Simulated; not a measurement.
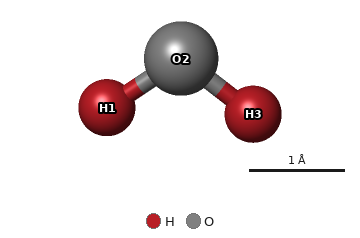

**Figure 1.** The structure as given in the input (ball-and-stick view, seen at a tilt; atoms are numbered from 1 in the order of the input). Bond lengths as drawn: H–O 0.96 to 0.98 Å.

# Geometry relaxation, with input and output: H₂O

The run: geometry relaxation of H₂O. Method and program: RKS PBE0-D4/def2-TZVP.

Figures and captions count atoms from 1; the log counts them from 0 in places.

**The input**
```yaml
crystal:
  periodic: [false, false, false]
  atoms:
    - {symbol: H, position_ang: [0.738808, -1.831419, -1.648105]}
    - {symbol: O, position_ang: [-0.110118, -2.315340, -1.651125]}
    - {symbol: H, position_ang: [-0.429934, -2.299487, -2.557251]}
basis:
  gaussian: {orbitals: def2-TZVP}
hamiltonian: {xc: pbe0, dispersion: d4}
relax: {f_tol: 0.005, max_steps: 200}
```

Launched with:
```bash
dft run in.yaml --threads 8 --pin off --events-out ev --progress --plain --max-ram 19148MiB
```

**The program's output**
```
Functional definition: PBE0
  name "PBE0"
  cite "Adamo & Barone, J. Chem. Phys. 110, 6158 (1999) doi:10.1063/1.478522"
  cite "Perdew, Burke & Ernzerhof, Phys. Rev. Lett. 77, 3865 (1996) doi:10.1103/PhysRevLett.77.3865"
  parent pbe
  parameter a = 0.25
  parameter kappa = 0.804
  parameter beta = 0.06672455060314922
  exchange = (1 - a)*pbe_x(kappa = kappa, mu = beta*pi^2/3) + a*exact_x
  correlation = pbe_c(beta = beta)
239 factors; their error is unknown
mean field evaluation 1: about -2074.4214 eV, gradient 5.0e1 eV
mean field evaluation 2: about -2069.4814 eV, gradient 7.3e1 eV
mean field evaluation 4: about -2078.3194 eV, gradient 1.7e-1 eV
mean field evaluation 8: about -2078.3230 eV, gradient 2.5e-1 eV
mean field -2078.32301417 eV, -76.3769620329 hartree, gradient 3.2e-5 eV, S^2 0.000000; 0 other end points of the search recorded, 0 dependent functions left out
the calculation of the forces begins
reference -2078.32302834 eV, -76.3769625536 hartree; 5, 5 occupied and 38, 38 virtual orbitals, 239 factors
relax step   1: F+E_penalty+E_count = -2078.32729042 eV  Δ(F+E_penalty+E_count) = +0.000e0 eV  max|allowed force component| = 8.129e-1 eV/Å  Δτ_max = 0.0000 Å  (23 SCF iters, accepted)
these checks for a lower state are left out or cut short: starts, cluster_reference, orbital_swaps, neighbouring_geometries, increment
239 factors; their error is unknown
mean field evaluation 16: about -2078.3272 eV, gradient 1.0e0 eV
mean field -2078.33245781 eV, -76.3773090802 hartree, gradient 1.2e-5 eV, S^2 0.000000; 0 other end points of the search recorded, 0 dependent functions left out
the calculation of the forces begins
reference -2078.33247183 eV, -76.3773095954 hartree; 5, 5 occupied and 38, 38 virtual orbitals, 239 factors
relax step   2: F+E_penalty+E_count = -2078.33671524 eV  Δ(F+E_penalty+E_count) = -9.425e-3 eV  max|allowed force component| = 1.784e-1 eV/Å  Δτ_max = 0.0127 Å  (27 SCF iters, accepted)
these checks for a lower state are left out or cut short: starts, cluster_reference, orbital_swaps, neighbouring_geometries, increment
239 factors; their error is unknown
mean field -2078.33304935 eV, -76.3773308187 hartree, gradient 1.2e-5 eV, S^2 0.000000; 0 other end points of the search recorded, 0 dependent functions left out
the calculation of the forces begins
reference -2078.33306334 eV, -76.3773313328 hartree; 5, 5 occupied and 38, 38 virtual orbitals, 239 factors
relax step   3: F+E_penalty+E_count = -2078.33730296 eV  Δ(F+E_penalty+E_count) = -5.877e-4 eV  max|allowed force component| = 2.561e-2 eV/Å  Δτ_max = 0.0044 Å  (27 SCF iters, accepted)
these checks for a lower state are left out or cut short: starts, cluster_reference, orbital_swaps, neighbouring_geometries, increment
239 factors; their error is unknown
mean field evaluation 32: about -2078.3295 eV, gradient 2.7e-1 eV
mean field -2078.33307618 eV, -76.3773318047 hartree, gradient 1.2e-5 eV, S^2 0.000000; 0 other end points of the search recorded, 0 dependent functions left out
the calculation of the forces begins
reference -2078.33309018 eV, -76.3773323195 hartree; 5, 5 occupied and 38, 38 virtual orbitals, 239 factors
relax step   4: F+E_penalty+E_count = -2078.33733226 eV  Δ(F+E_penalty+E_count) = -2.930e-5 eV  max|allowed force component| = 3.482e-3 eV/Å  Δτ_max = 0.0011 Å  (27 SCF iters, accepted)
```

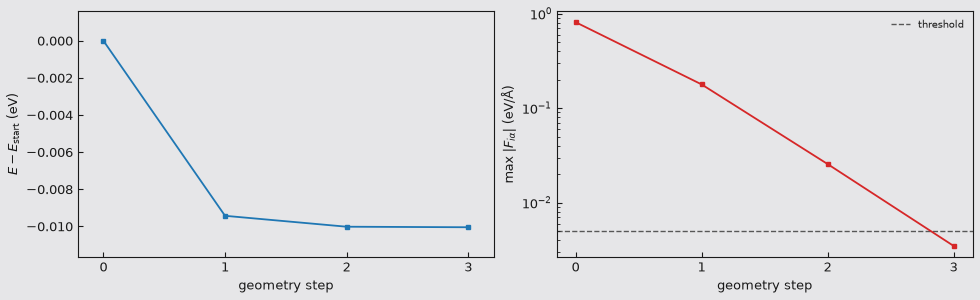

**Figure 2.** Progress of the relaxation, step by step (the first geometry is step 0 here and step 1 in the log).

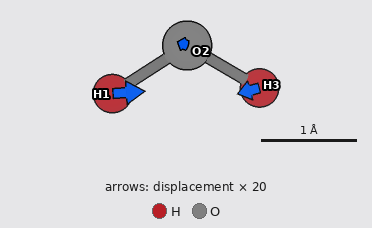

**Figure 3.** The starting structure with the displacements as blue arrows, magnified 20 times (ball-and-stick view, seen at a tilt). The two geometries are laid on each other by the best rigid fit. The largest move after the best rigid fit is that of H1, 0.018 Å. By element the largest moves are H 0.018 Å, O 0.006 Å. Among the contacts that change: H1–O2 0.977 → 0.960 Å. After 3 geometry steps the energy has fallen by 0.010 eV. The largest force component goes from 0.81 to 0.0035 eV/Å. (Atoms are counted from 1 in the order of the input.)

```
239 factors; their error is unknown
mean field -2078.33307618 eV, -76.3773318047 hartree, gradient 1.2e-5 eV, S^2 0.000000; 1 other end points of the search recorded, 0 dependent functions left out
the calculation of the forces begins
reference -2078.33309018 eV, -76.3773323195 hartree; 5, 5 occupied and 38, 38 virtual orbitals, 239 factors
Total energy: -2078.33734626 eV, -76.3774887275 hartree
Atom 0 at     0.725085    -1.837101    -1.657930 Å, force    -0.001363    -0.001099     0.001465 eV/Å
Atom 1 at    -0.107094    -2.314808    -1.645672 Å, force     0.001995     0.001901    -0.003482 eV/Å
Atom 2 at    -0.419235    -2.294337    -2.552879 Å, force    -0.000632    -0.000802     0.002017 eV/Å
Dipole moment:     0.191731     0.183671    -0.338994 e Å
```

**Trajectory as extended XYZ (Å, eV, eV/Å), 4 frames, from step=1 to step=4**
```
3
Properties=species:S:1:pos:R:3:forces:R:3 step=1 energy=-2078.32729
H     0.7388   -1.8314   -1.6481   -0.8129  -0.4337  -0.1385
O    -0.1101   -2.3153   -1.6511    0.6644   0.3622   0.0778
H    -0.4299   -2.2995   -2.5573    0.1485   0.0715   0.0608
3
Properties=species:S:1:pos:R:3:forces:R:3 step=2 energy=-2078.33671
H     0.7287   -1.8358   -1.6544   -0.1784  -0.0908  -0.0503
O    -0.1071   -2.3143   -1.6481    0.1320   0.0635   0.0540
H    -0.4229   -2.2962   -2.5540    0.0464   0.0273  -0.0037
3
Properties=species:S:1:pos:R:3:forces:R:3 step=3 energy=-2078.33730
H     0.7254   -1.8371   -1.6570    0.0156   0.0120  -0.0144
O    -0.1065   -2.3143   -1.6465   -0.0256  -0.0197   0.0232
H    -0.4201   -2.2948   -2.5530    0.0100   0.0076  -0.0087
3
Properties=species:S:1:pos:R:3:forces:R:3 step=4 energy=-2078.33733
H     0.7251   -1.8371   -1.6579   -0.0014  -0.0011   0.0015
O    -0.1071   -2.3148   -1.6457    0.0020   0.0019  -0.0035
H    -0.4192   -2.2943   -2.5529   -0.0006  -0.0008   0.0020
```

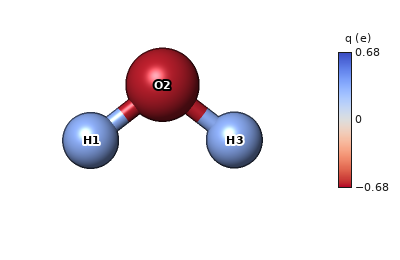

**Figure 4.** Mulliken charges, as the colour of each atom (ball-and-stick view, seen on its broad side; atoms are numbered from 1 in the order of the input; Mulliken charges depend strongly on the basis). By element: H +0.32 and O −0.65 e.

**Summary**

```csv
quantity,value
outcome,converged
total energy,−2078.3373 eV
mean-field energy,−2078.3331 eV
dispersion energy,−0.0043 eV
SCF solution under orbital rotations,stable
largest force (length of the vector) at the end,0.004 eV/Å
dipole moment,2.07 D
hardware,"8 threads of AMD EPYC, 31 GiB of memory available, shared host"
wall time,0.55 s (CPU time 2.4 s)
peak memory,0.58 GiB
```
